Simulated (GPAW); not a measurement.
K2S (Fm-3m): ε∞ against the local-field cutoff

The size of the dielectric matrix of K2S (Fm-3m) is raised step by step, on the same bands.

Cell: a, b, c = 5.226, 5.226, 5.226 Å (primitive vectors), 3 atoms.

Method: GPAW 26.7.0, PBE, RPA, k-mesh 8×8×8, Lorentzian half width 0.15 eV.

Launch of the response step: `OMP_NUM_THREADS=1 python df.py`. The series took 13.1 min in all, its band step included, on 1 thread of Arm Neoverse N1, with other jobs on the host.

```
cutoff (eV)  time of the step (s)      ε∞
         20                    43  2.9575
         40                    45  2.8350
         60                    50  2.8087
        100                    81  2.8063
        150                   150       ?
```

The number of plane waves grows as cutoff^(3/2); a common extrapolation takes the result as linear in its inverse.

Working, on the rows shown:

| x = cutoff^(−3/2) (eV^−3/2) | y = ε∞ |
| --- | --- |
| 0.0111803 | 2.9575 |
| 0.00395285 | 2.835 |
| 0.00215166 | 2.8087 |
| 0.001 | 2.8063 |

Means: x̄ = 0.0045712, ȳ = 2.8519. Σ(x − x̄)(y − ȳ) = 0.0009757, Σ(x − x̄)² = 6.267e-05. Slope = 0.0009757 / 6.267e-05 = 15.57; intercept = ȳ − slope · x̄ = 2.7807. The line misses the rows shown by at most 0.01.

**Question.** Fill in the last column of the withheld row.

**Answer.** At x = 0.00054433 the line gives y = 2.7892. The run gave 2.8057, so the extrapolation is off by 0.017, 11 % of the range in the table.

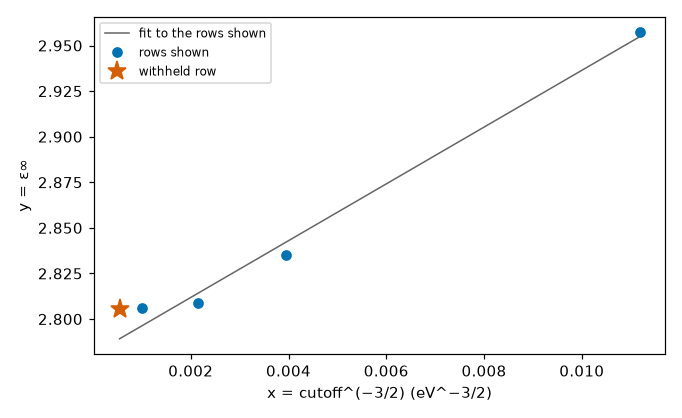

Refitted with all rows, the slope is 14.87 and the intercept 2.7867. The line reaches 2.787 at infinite cutoff, 0.7 % from the last run, while the last two runs differ by 0.02 %. ε∞ moves in steps as shells of reciprocal vectors enter, so the limit is good only to about the larger of these. Excitons are left out; PBE gaps are as a rule too small. The values come from a sum over the points of one k-mesh and carry its error, which grows as the direct gap shrinks.

[Logs are printed without paths, hosts, clocks, repeated set-up lines and the standing remarks that a program may print on its own settings, such as how far it seeks lower states.]
